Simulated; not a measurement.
**Cl_O in SiO2 (P3_221), charge 0**

Aim: the structure, spin and electronic states of Cl_O in SiO2 (P3_221) with charge 0. The model is a cell of 432 host atoms with 1 O taken out and 1 Cl put in.

Main program and level: unnamed code; plane-wave PAW DFT, PBE; relaxation and single points of a defect supercell.

### 1. The structure

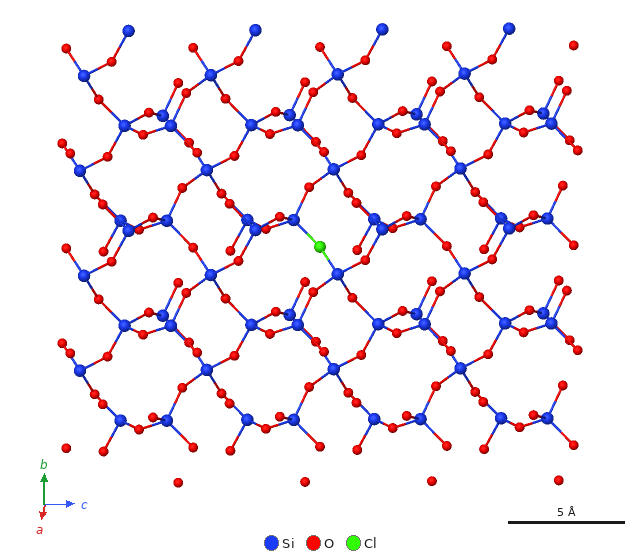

The starting structure, seen in part (silicon blue, oxygen red, chlorine green). Drawn is a slice 7 Å thick, seen along the normal of the bc plane. Bonds to atoms that aren't drawn are left out.

The cell holds 432 atoms: 144 Si, 287 O and 1 Cl. Cell: a = 17.385 Å, b = 17.385 Å, c = 22.038 Å, α = 90.0°, β = 90.0°, γ = 120.0°. It derives from SiO2 (space group P3_221). Nearest the centre at fractional (0.405, 0.516, 0.468): Cl150 at 0.00 Å, Si60 at 1.63 Å, Si144 at 1.63 Å, O78 at 2.63 Å, O162 at 2.65 Å, O47 at 2.65 Å, O156 at 2.65 Å, O71 at 2.68 Å.

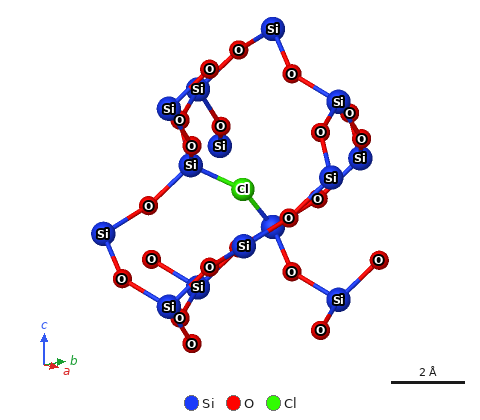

The atoms within 5 Å of the centre.

Known beforehand: the electronic dielectric constant, (2.45, 2.45, 2.48), and the static one, (4.56, 4.56, 4.79), computed on the host (DFPT, PBEsol).

The cell's shortest repeat is 17.4 Å.

Spin is on, and the cell's moment is fixed at 1 μB.

### 2. The atoms on their starting sites, PBE

The electron count is odd, so at least one spin is unpaired; this run locks the moment at 1 μB.

q0_M1.ideal/input.yaml reads:

```yaml
crystal:
  lattice:
    - [7.52771365, 4.3461275, 0.0]
    - [-7.52771365, 4.3461275, 0.0]
    - [0.0, 0.0, 5.50951304]
  atoms:
    - { symbol: Si, position: [0.158808, 0.317617, 0.333333] }
    - { symbol: Si, position: [0.492142, 0.984283, 0.333333] }
    - { symbol: Si, position: [0.825475, 0.65095, 0.333333] }
    - { symbol: Si, position: [0.015717, 0.507858, 0.0] }
    - { symbol: Si, position: [0.34905, 0.174525, 0.0] }
    - { symbol: Si, position: [0.682383, 0.841192, 0.0] }
    - { symbol: Si, position: [0.158808, 0.841192, 0.666667] }
    - { symbol: Si, position: [0.492142, 0.507858, 0.666667] }
    - { symbol: Si, position: [0.825475, 0.174525, 0.666667] }
    - { symbol: O, position: [0.300784, 0.443189, 0.538978] }
    - { symbol: O, position: [0.634117, 0.109855, 0.538978] }
    - { symbol: O, position: [0.967451, 0.776522, 0.538978] }
    - { symbol: O, position: [0.142405, 0.699216, 0.872311] }
    - { symbol: O, position: [0.475738, 0.365883, 0.872311] }
    - { symbol: O, position: [0.809071, 0.032549, 0.872311] }
    - { symbol: O, position: [0.223478, 0.190929, 0.205645] }
    - { symbol: O, position: [0.556811, 0.857595, 0.205645] }
    - { symbol: O, position: [0.890145, 0.524262, 0.205645] }
    - { symbol: O, position: [0.223478, 0.032549, 0.794355] }
    - { symbol: O, position: [0.556811, 0.699216, 0.794355] }
    - { symbol: O, position: [0.890145, 0.365883, 0.794355] }
    - { symbol: O, position: [0.142405, 0.443189, 0.127689] }
    - { symbol: O, position: [0.475738, 0.109855, 0.127689] }
    - { symbol: O, position: [0.809071, 0.776522, 0.127689] }
    - { symbol: O, position: [0.300784, 0.857595, 0.461022] }
    - { symbol: O, position: [0.634117, 0.524262, 0.461022] }
    - { symbol: O, position: [0.967451, 0.190929, 0.461022] }
  supercell: [2, 2, 4]
  defects: [{ substitution: { at: 149, symbol: Cl } }]
basis:
  ecutwfc: 420
  xc_grid: 2
hamiltonian:
  xc: pbe
kpoints:
  mp_grid: { grid: [1, 1, 1] }
magnetization:
  spin_polarized: true
  initial_magnetization: 1
  spin_locking: { lock_magnetization: hard }
scf:
  occupations: { method: fermi_dirac, width: 0.01 }
  max_iter: 60
output:
  forces: true
  charged_corrections:
    epsilon: [2.45, 2.45, 2.48]
    static_epsilon: [4.56, 4.56, 4.79]
    defect_position: [0.407061, 0.52067, 0.470288]
  eigenvalues: true
checkpoint:
  write: "../q0_M1.ideal.run"
  compress: false
  write_wavefunctions: false
  write_every: 100000
```

Started as:

```
$ dft run input.yaml --threads 32 --pin off --max-ram 131891MiB --backend cuda --events-out ev --progress --plain --runs-dir out
```

Numbers of over 12 decimals in the logs are rounded to 6 here.

Output:

```text
[... repeated set-up lines and file paths are left out, and long positions are rounded to six places ...]
Engine: dft, aarch64-unknown-linux-gnu
Pseudopotentials: kind: paw
Pseudopotential: Si, paw, valence charge 4, recommended cutoff 420 eV (normal), Si.paw
Pseudopotential: O, paw, valence charge 6, recommended cutoff 420 eV (normal), O.paw
Pseudopotential: Cl, paw, valence charge 7, recommended cutoff 420 eV (normal), Cl.paw
Functional definition: PBE
  parameter kappa = 0.804
  parameter beta = 0.066725
  exchange = pbe_x(kappa = kappa, mu = beta*pi^2/3)
  correlation = pbe_c(beta = beta)
device memory: the entry about to start is reckoned to put 36.8 GiB on a device that reports 182.5 GiB free
GPU FFT provider: cuFFT
GPU libraries: cuBLAS 13.8.1, cuFFT 12.4.0, cuSOLVER 12.3.2
GPU matrix products: emulated (plane waves: as basis.precision tells), large ones in fixed point in workspaces of 1.00 GiB
Crystal: 432 atoms, lattice volume = 5768.046 Å³
Basis set: ecut = 420 eV, 112723 PW (Γ), exchange–correlation on 240×240×300 points (8 copies of the dense FFT grid, shifted against one another)
Bands: 1585, of which v1, the nominal top of the filled ones, is band 1153 counted from 1 (1152 counted from 0)
Symmetry: 1 space group operations
Space group: P1 (ITA 1), of the structure as read, at distance tolerance 1.8e-4 Å
Magnetic group: BNS 1.1 (UNI 1), of the structure as read, at distance tolerance 1.8e-4 Å
k-points: 1
Non-local potential: Si, projectors of the file, l = 0: 2, l = 1: 2, l = 2: 2
Non-local potential: O, projectors of the file, l = 0: 2, l = 1: 2, l = 2: 1
Non-local potential: Cl, projectors of the file, l = 0: 2, l = 1: 2, l = 2: 2
PAW form: soft (Blöchl's): semilocal exchange-correlation on the pseudo side does not see the compensation charge
PAW one-centre angular grid: Si, 110 points (default); XC on 64 Gauss nodes
PAW one-centre angular grid: O, 110 points (default); XC on 64 Gauss nodes
PAW one-centre angular grid: Cl, 110 points (default); XC on 64 Gauss nodes
Initial density: superposition of atomic densities (chi_scale 0.1, normalization cell, long waves kept (reshape's long-wave potential 0.18 eV rms))
Starting moments: Σ|m| = 1 μB on 432 of 432 sites
Initial wavefunctions: pseudopotential atomic-orbital guess
GPU buffer pool allocated for 2160000 grid points (all kernels)
GPU transforms: local potential and band sums: pruned to the plane-wave sphere, on 120×120×150
Functional: x = pbe(κ = 0.804, μ = 0.219515), c = pbe(β = 0.066725)
SCF iter   1: F=—  HF=-256207.418807 eV  |Δ(HF+E_count)|=         —  Δρ=6.29e-2 (↑6.27e-2 ↓6.29e-2)  dr2=8.38e2  dr2_m=5.49e-2  M=1.000 μB ∫|m|=1.006 μB  Hψ=16460
preconditioner: auto → Resta (q_TF=auto, 2.342 Å⁻¹)  ε∞=3.1  [insulator: Δε(μ)=0.024 eV  Ē_g=14.095 eV  σ=0.010 eV  W_gap=0.54  n_scr=1276 (ndim 8)  ℏωp=20.3 eV  f_vac=0.011  D(μ)=35.76/eV (n_scr^D=108)  ε∞_Penn≈3.1]
spin=Collinear: Resta preconditioning applied to the charge; magnetization (m = ρ↑ − ρ↓) channel mixes plain (no charge-response kernel on spin).
SCF iter   2: F=—  HF=-256004.537116 eV  |Δ(HF+E_count)|=    2.03e2  Δρ=2.90e-2 (↑2.90e-2 ↓2.90e-2)  dr2=1.84e2  dr2_m=1.10e-1  M=1.000 μB ∫|m|=1.039 μB  Hψ=5976
SCF iter   3: F=—  HF=-255964.375008 eV  |Δ(HF+E_count)|=    4.02e1  Δρ=1.29e-2 (↑1.29e-2 ↓1.28e-2)  dr2=2.01e1  dr2_m=7.17e-2  M=1.000 μB ∫|m|=1.378 μB  Hψ=6997
SCF iter   4: F=—  HF=-255966.276352 eV  |Δ(HF+E_count)|=    1.90e0  Δρ=5.23e-3 (↑5.23e-3 ↓2.54e-3)  dr2=6.56e0  dr2_m=2.61e-1  M=1.000 μB ∫|m|=1.334 μB  Hψ=8308
SCF iter   5: F=—  HF=-255965.762288 eV  |Δ(HF+E_count)|=   5.14e-1  Δρ=3.05e-3 (↑3.05e-3 ↓8.17e-4)  dr2=2.43e0  dr2_m=1.14e-1  M=1.000 μB ∫|m|=1.282 μB  Hψ=5984
SCF iter   6: F=—  HF=-255965.422008 eV  |Δ(HF+E_count)|=   3.40e-1  Δρ=1.30e-3 (↑1.30e-3 ↓5.18e-4)  dr2=5.01e-1  dr2_m=1.89e-2  M=1.000 μB ∫|m|=1.179 μB  Hψ=7141
SCF iter   7: F=—  HF=-255965.601050 eV  |Δ(HF+E_count)|=   1.79e-1  Δρ=2.85e-3 (↑2.85e-3 ↓4.40e-4)  dr2=2.28e0  dr2_m=1.06e-1  M=1.000 μB ∫|m|=1.119 μB  Hψ=7729  recentre
SCF iter   8: F=—  HF=-255965.432038 eV  |Δ(HF+E_count)|=   1.69e-1  Δρ=1.05e-3 (↑1.05e-3 ↓1.00e-4)  dr2=3.13e-1  dr2_m=1.45e-2  M=1.000 μB ∫|m|=1.085 μB  Hψ=4688
SCF iter   9: F=—  HF=-255965.424832 eV  |Δ(HF+E_count)|=   7.21e-3  Δρ=1.89e-3 (↑1.89e-3 ↓3.99e-5)  dr2=9.77e-1  dr2_m=4.74e-2  M=1.000 μB ∫|m|=1.066 μB  Hψ=4538  recentre
SCF iter  10: F=—  HF=-255965.429081 eV  |Δ(HF+E_count)|=   4.25e-3  Δρ=1.01e-3 (↑1.01e-3 ↓2.18e-5)  dr2=2.93e-1  dr2_m=1.35e-2  M=1.000 μB ∫|m|=1.071 μB  Hψ=4373
SCF iter  11: F=—  HF=-255965.415897 eV  |Δ(HF+E_count)|=   1.32e-2  Δρ=6.95e-4 (↑6.95e-4 ↓1.13e-5)  dr2=1.40e-1  dr2_m=6.35e-3  M=1.000 μB ∫|m|=1.055 μB  Hψ=3011
SCF iter  12: F=—  HF=-255965.413623 eV  |Δ(HF+E_count)|=   2.27e-3  Δρ=7.20e-4 (↑7.20e-4 ↓7.25e-6)  dr2=1.45e-1  dr2_m=6.88e-3  M=1.000 μB ∫|m|=1.050 μB  Hψ=3008
SCF iter  13: F=—  HF=-255965.413800 eV  |Δ(HF+E_count)|=   1.77e-4  Δρ=3.19e-5 (↑3.19e-5 ↓5.66e-6)  dr2=2.30e-4  dr2_m=1.34e-5  M=1.000 μB ∫|m|=1.049 μB  Hψ=2326
SCF iter  14: F=—  HF=-255965.410887 eV  |Δ(HF+E_count)|=   2.91e-3  Δρ=3.53e-5 (↑3.53e-5 ↓4.02e-6)  dr2=3.32e-4  dr2_m=1.61e-5  M=1.000 μB ∫|m|=1.049 μB  Hψ=4241
SCF iter  15: F=—  HF=-255965.410889 eV  |Δ(HF+E_count)|=   2.31e-6  Δρ=3.58e-5 (↑3.58e-5 ↓2.30e-6)  dr2=3.65e-4  dr2_m=1.70e-5  M=1.000 μB ∫|m|=1.049 μB  Hψ=3765
SCF iter  16: F=—  HF=-255965.410885 eV  |Δ(HF+E_count)|=   3.81e-6  Δρ=1.29e-5 (↑1.29e-5 ↓1.53e-6)  dr2=4.93e-5  dr2_m=2.14e-6  M=1.000 μB ∫|m|=1.049 μB  Hψ=2323
SCF iter  17: F=—  HF=-255965.410887 eV  |Δ(HF+E_count)|=   1.52e-6  Δρ=1.91e-5 (↑1.91e-5 ↓8.42e-7)  dr2=1.05e-4  dr2_m=4.84e-6  M=1.000 μB ∫|m|=1.049 μB  Hψ=3476
SCF iter  18: F=—  HF=-255965.410885 eV  |Δ(HF+E_count)|=   1.50e-6  Δρ=6.49e-7 (↑6.49e-7 ↓3.24e-7)  dr2=8.44e-8  dr2_m=7.22e-9  M=1.000 μB ∫|m|=1.049 μB  Hψ=23972
SCF iter  19: F=—  HF=-255965.410885 eV  |Δ(HF+E_count)|=   3.23e-8  Δρ=5.17e-7 (↑5.17e-7 ↓1.50e-7)  dr2=7.05e-8  dr2_m=3.43e-9  M=1.000 μB ∫|m|=1.049 μB  Hψ=7461
SCF iter  20: F=-255965.410885 eV  HF=-255965.410885 eV  |Δ(HF+E_count)|=   1.43e-9  Δρ=2.95e-7 (↑2.95e-7 ↓5.72e-8)  dr2=2.34e-8  dr2_m=1.11e-9  M=1.000 μB ∫|m|=1.049 μB  Hψ=6322
SCF 1 converged in 20 iterations: F = -255965.410885 eV  dr2 = 2.34e-8
  greatest PAW one-centre occupation: 0.947 electrons in one spin orbital (limit 2), on the Cl atom at site 149 (counted from 0), in its partial waves of l = 0
some or all of what a close reads of its open shells is tried by no SCF: some or all of their fillings by name were not asked, since the model of its bands would take too long in so large a cell. [...]
SCF converged after 20 iterations
Stability checked in part: among states of this total moment the steps that led to this state did not find it unstable. No probe was made; neither looks for a lower state of another moment (fixed_total_moment; see scf.lower_state_search)
Magnetization: 1.0000 μB (1153.0000 up, 1152.0000 down)
Absolute magnetization: 1.0454 μB (∫|ρ↑−ρ↓|, with the PAW one-centre terms)
Spin contamination: 0.0013 ħ² per cell (⟨S²⟩ above its minimum at these occupations)
Per-site moments (μB) at R_I (Å): [(9.077156328800428e-5, 0.670558), (9.289450007906615e-5, 0.670557), (9.384003579604883e-5, 0.670559), [... 6 left out ...]
Free energy (F): -255965.410885 eV
Harris-Foulkes:  -255965.410885 eV  (|F-HF|=1.89e-8)
Internal energy: -255965.399162 eV  (E = F + TS)
E sigma→0 (E₀):  -255965.405024 eV
Entropy (-TS):   -0.011724 eV (-0.027 meV/atom)
Fermi energy:    7.689809 (↑ 7.693587, ↓ 4.881655) eV
--- Per-component energies (eV) ---
  E_band       = -10923.475729
  E_kinetic    = 57813.184373
  E_local      = -146343.147408  (includes V_loc(G=0)·N_el)
  E_nonlocal   = 17241.138967
  E_hartree    = 52724.029567
  E_xc         = -29405.454619
  E_vxc        = -34115.576524  (∫ρ·V_xc dr)
  E_paw        = -120179.735428  (= ΣΔE_a)
  E_vpaw       = -10967.876943  (= ΣTr[D̂ρ^β])
  E_aug_tail   = 0.746198  (compensation charges beyond the density's cutoff)
  E_ewald      = -87816.160811
  E_smearing   = -0.011724  (= −TS)
  E_closure    = 0.000000  (closes the sum)
  Σ components = -255965.410885   (vs F -255965.410885, Δ=0.00e0)
--- Forces (eV/Å), atoms counted from 1 ---
  atom   1  Si     0.00212865    -0.01436485    -0.02051624
  atom   2  Si    -0.00567242    -0.01716760    -0.03132385
  [... 4 atoms left out ...]
  [... 426 more lines of this table ...]
  max |Σ_I F_I| component: 3.55e-5 eV/Å
--- Band table (eV) ---
  k-point 0 ↑: bands = ["-18.0787", "-17.1958", "-17.1068", "-17.0843", "-17.0696", "-17.0361", "-16.9921", "-16.9771", "-16.9720", [... rest cut ...]
  k-point 0 ↓: bands = ["-17.8915", "-17.1916", "-17.1007", "-17.0796", "-17.0659", "-17.0349", "-16.9903", "-16.9759", "-16.9692", [... rest cut ...]
```

Elapsed: 10 s, on 1 × NVIDIA GB200 with 32 threads of Arm Neoverse V2, shared host; peak memory 2.6 GiB; 28 s of CPU time.

The largest moments in the atoms' spheres: Cl150 0.05, Si60 0.03, Si144 0.03, O47 0.01, O146 0.01, O156 0.01 μB.

### 3. Relaxation

Each atom starts 0.05 Å or so off its site in a random direction.

q0_M1.relax/input.yaml, as its differences from q0_M1.ideal/input.yaml of step 2:

```diff
@@ -47,3 +47,3 @@
 scf:
-  occupations: { method: fermi_dirac, width: 0.01 }
+  occupations: { method: fixed }
   max_iter: 60
@@ -55,7 +55,10 @@
     defect_position: [0.407061, 0.52067, 0.470288]
-  eigenvalues: true
+relax:
+  f_tol: 0.02
+  max_steps: 60
+  random_displacement: { amplitude: 0.05, seed: 25 }
 checkpoint:
-  write: "../q0_M1.ideal.run"
+  write: "../q0_M1.relax.run"
   compress: false
-  write_wavefunctions: false
+  write_wavefunctions: true
   write_every: 100000
```

Output:

```text
[...]
Crystal: 432 atoms, lattice volume = 5768.046 Å³
Basis set: ecut = 420 eV, 112723 PW (Γ), exchange–correlation on 240×240×300 points (8 copies of the dense FFT grid, shifted against one another)
Bands: 1585, of which v1, the nominal top of the filled ones, is band 1153 counted from 1 (1152 counted from 0)
Symmetry: 1 space group operations
k-points: 1
[...]
Starting moments: Σ|m| = 1 μB on 432 of 432 sites
[...]
SCF iter   1: F=—  HF=-256196.693659 eV  |Δ(HF+E_count)|=         —  Δρ=6.34e-2 (↑6.32e-2 ↓6.34e-2)  dr2=8.53e2  dr2_m=1.59e-1  M=1.000 μB ∫|m|=1.041 μB  Hψ=11794
[...]
SCF iter   2: F=—  HF=-255990.027318 eV  |Δ(HF+E_count)|=    2.07e2  Δρ=2.91e-2 (↑2.90e-2 ↓2.91e-2)  dr2=1.87e2  dr2_m=1.21e-2  M=1.000 μB ∫|m|=1.020 μB  Hψ=5505
[...]
SCF iter  25: F=-255949.750033 eV  HF=-255949.750035 eV  |Δ(HF+E_count)|=   5.42e-7  Δρ=2.94e-6 (↑2.94e-6 ↓6.29e-7)  dr2=1.92e-6  dr2_m=1.14e-7  M=1.000 μB ∫|m|=1.053 μB  Hψ=7119
at 1 of the mixer's solves, the last at iteration 15, it left a direction of its history that read negative out of its fit and stepped the other way along it
SCF 1 converged in 25 iterations: F = -255949.750033 eV  dr2 = 1.92e-6
[...]
relax step   1: F+E_penalty+E_count = -255949.75003332 eV  Δ(F+E_penalty+E_count) = +0.000e0 eV  max|allowed force component| = 1.667e1 eV/Å  Δτ_max = 0.0000 Å  (25 SCF iters, dr2 threshold 1.00e-5 eV, accepted)
[...]
relax step   2: F+E_penalty+E_count = -255964.76338049 eV  Δ(F+E_penalty+E_count) = -1.501e1 eV  max|allowed force component| = 7.210e0 eV/Å  Δτ_max = 0.1934 Å  (11 SCF iters, dr2 threshold 1.00e-4 eV, accepted)
relax step   3: F+E_penalty+E_count = -255972.97612153 eV  Δ(F+E_penalty+E_count) = -8.213e0 eV  max|allowed force component| = 1.697e0 eV/Å  Δτ_max = 0.1977 Å  (8 SCF iters, dr2 threshold 1.00e-4 eV, accepted)
relax step   6: F+E_penalty+E_count = -255974.74247354 eV  Δ(F+E_penalty+E_count) = -2.694e-1 eV  max|allowed force component| = 5.279e-1 eV/Å  Δτ_max = 0.1948 Å  (6 SCF iters, dr2 threshold 5.28e-5 eV, accepted)
relax step   9: F+E_penalty+E_count = -255975.25752304 eV  Δ(F+E_penalty+E_count) = -8.688e-2 eV  max|allowed force component| = 2.443e-1 eV/Å  Δτ_max = 0.2000 Å  (7 SCF iters, dr2 threshold 1.24e-5 eV, accepted)
relax step  12: F+E_penalty+E_count = -255975.28570955 eV  Δ(F+E_penalty+E_count) = -6.853e-3 eV  max|allowed force component| = 3.609e-1 eV/Å  Δτ_max = 0.0909 Å  (6 SCF iters, dr2 threshold 2.67e-5 eV, accepted)
relax step  15: F+E_penalty+E_count = -255975.30193328 eV  Δ(F+E_penalty+E_count) = -1.084e-2 eV  max|allowed force component| = 7.108e-2 eV/Å  Δτ_max = 0.0441 Å  (5 SCF iters, dr2 threshold 5.79e-5 eV, accepted)
relax step  17: F+E_penalty+E_count = -255975.30267518 eV  Δ(F+E_penalty+E_count) = +7.046e-5 eV  max|allowed force component| = 2.703e-2 eV/Å  Δτ_max = 0.0144 Å  (6 SCF iters, rejected (line search))
[...]
relax step  18: F+E_penalty+E_count = -255975.30307222 eV  Δ(F+E_penalty+E_count) = -3.266e-4 eV  max|allowed force component| = 1.107e-2 eV/Å  Δτ_max = 0.0069 Å  (6 SCF iters, accepted)
[...]
NSCF: frozen V_eff on 1 k-points
the band table was solved once a step of the walk had ended and its energy, with any forces and stress, was formed, with the checks that follow a solve (17277 applications of the Hamiltonian). They found nothing against the state; [...]
SCF converged after 6 iterations
[...]
Magnetization: 1.0000 μB (1153.0000 up, 1152.0000 down)
Absolute magnetization: 1.0461 μB (∫|ρ↑−ρ↓|, with the PAW one-centre terms)
[...]
Per-site moments (μB) at R_I (Å): [(5.010059443928245e-8, 0.670399), (9.239530552245447e-8, 0.670594), (5.885038539919635e-8, 0.670696), [... 6 left out ...]
Free energy (F): -255975.303072 eV
[...]
Internal energy: -255975.303072 eV  (E = F + TS)
E sigma→0 (E₀):  -255975.303072 eV
Fermi energy:    5.531478 (↑ 5.531478, ↓ 2.054169) eV
[...]
--- Forces (eV/Å), atoms counted from 1 ---
  atom   1  Si    -0.00065951    -0.00014152     0.00051286
  atom   2  Si    -0.00071191    -0.00037065     0.00014992
  [... 4 atoms left out ...]
  [... 426 more lines of this table ...]
  max |Σ_I F_I| component: 3.99e-5 eV/Å
--- Band table (eV) ---
[...]
--- Relaxed structure (18 steps of the walk, 15 accepted, 0 SCFs on fresh bases) ---
  F+E_penalty+E_count = -255975.30307222 eV   max|allowed force component| = 1.107e-2 eV/Å
  atoms:
    - { symbol: Si, position: [0.081084, 0.159983, 0.083369] }
    - { symbol: Si, position: [0.248276, 0.494321, 0.083618] }
    [... 4 atoms left out ...]
  [... 426 more lines of this table ...]
```

Wall time 83 s (1 × NVIDIA GB200 with 32 threads); peak memory 9.9 GiB; 5.5 min of CPU time.

The steps of the relaxation:

| step | energy less that of the first step (eV) | largest force component (eV/Å) |
| --- | --- | --- |
| 1 | 0.0000 | 16.6695 |
| 2 | -15.0133 | 7.2099 |
| 3 | -23.2261 | 1.6975 |
| 4 | -24.4382 | 0.2970 |
| 5 | -24.7230 | 0.9187 |
| 6 | -24.9924 | 0.5279 |
| 7 | -25.1672 | 0.6599 |
| 8 | -25.4206 | 0.2708 |
| 9 | -25.5075 | 0.2443 |
| 10 | -25.4637 | 0.9141 |
| 11 | -25.5288 | 0.1998 |
| 12 | -25.5357 | 0.3609 |
| 13 | -25.5182 | 0.6561 |
| 14 | -25.5411 | 0.2947 |
| 15 | -25.5519 | 0.0711 |
| 16 | -25.5527 | 0.0235 |
| 17 | -25.5526 | 0.0270 |
| 18 | -25.5530 | 0.0111 |

Relaxation steps 10, 13, 17 were tried and not accepted.

The atoms that moved most (Å, from the sites as typed, ahead of the random displacement, the mean shift of all atoms taken out):

| atom | dx | dy | dz | length |
| --- | --- | --- | --- | --- |
| Cl150 | 0.690 | 0.714 | -0.408 | 1.074 |
| O162 | -0.519 | 0.250 | -0.499 | 0.762 |
| O71 | -0.024 | -0.402 | 0.264 | 0.482 |
| O373 | -0.018 | 0.385 | -0.215 | 0.441 |
| Si144 | -0.135 | 0.256 | -0.277 | 0.400 |
| Si60 | -0.153 | -0.248 | 0.186 | 0.346 |
| Si352 | -0.138 | 0.191 | -0.206 | 0.313 |
| O78 | -0.083 | -0.221 | 0.083 | 0.250 |

The largest force component ends at 0.0111 eV/Å, within the tolerance of 0.02 eV/Å. The energy fell by 25.55 eV, counted from the randomly displaced start.

Neighbours of Cl150 at the end:

| atom | distance (Å) |
| --- | --- |
| Si144 | 2.047 |
| Si60 | 2.703 |
| O162 | 2.802 |
| O370 | 2.848 |
| O156 | 2.959 |
| O78 | 3.021 |
| O39 | 3.094 |
| O146 | 3.101 |
| O394 | 3.120 |

Among the bonds that opened: Si60–Cl150 1.63 to 2.70 Å.

(Part 1 of 2 ends here.)

[Logs are printed without paths, hosts, clocks, repeated set-up lines and the standing remarks that a program may print on its own settings, such as how far it seeks lower states.]

[Hosts, paths, dates, database ids (printed as entryN), source tags and the programs' standing remarks are cut or masked in the printed files.]

[A defect's name tells the site on which it was built; relaxed atoms can leave that site.]

[For some hosts the program warned that the k-mesh of the response run may be too coarse for force constants and the static dielectric constant; such warnings are not shown here.]
